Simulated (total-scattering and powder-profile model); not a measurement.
# Pair distribution function of RhGe

RhGe (space group Pnma, No. 62), with a = 5.700 Å, b = 3.250 Å and c = 6.480 Å. The reduced pair distribution function G(r) below was computed from this structure for X-rays, with data up to Q = 20 Å⁻¹.

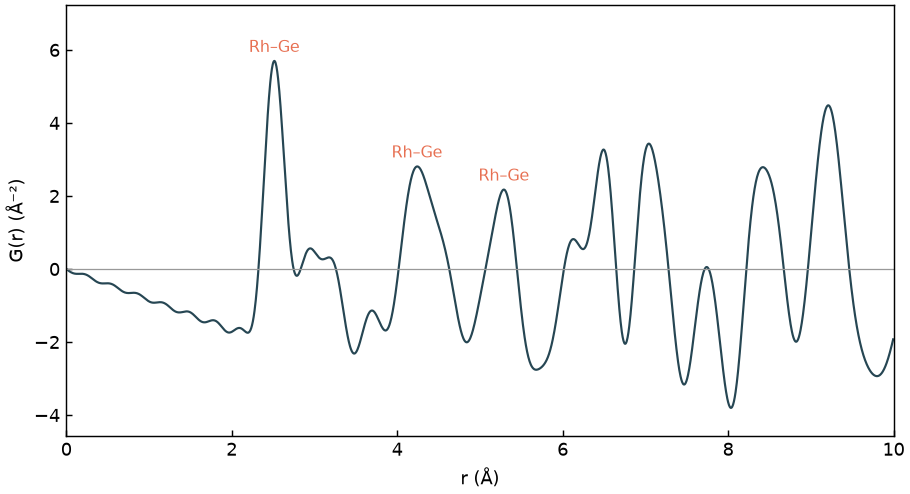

Rh–Ge pairs make the first peak, at 2.51 Å. In the structure Rh has six Ge neighbours at 2.49 to 2.57 Å. Ge–Ge pairs at 2.84 Å lie under the same peak or beside it. Next come Rh–Rh pairs at 2.92 Å. Below the first distance there are no pairs, so G(r) falls along −4πρ₀r, here with ρ₀ = 0.067 atoms/Å³; the ripples on that line and between the peaks come from the cut at Q = 20 Å⁻¹.

```
 pair  distance (Å)  neighbours per first atom
Rh–Ge  2.49 to 2.57                          6
Ge–Ge          2.84                          2
Rh–Rh          2.92                          2
Rh–Rh          3.08                          2
Ge–Ge          3.25                          2
Rh–Rh          3.25                          2
Ge–Ge  3.69 to 3.73                          6
```
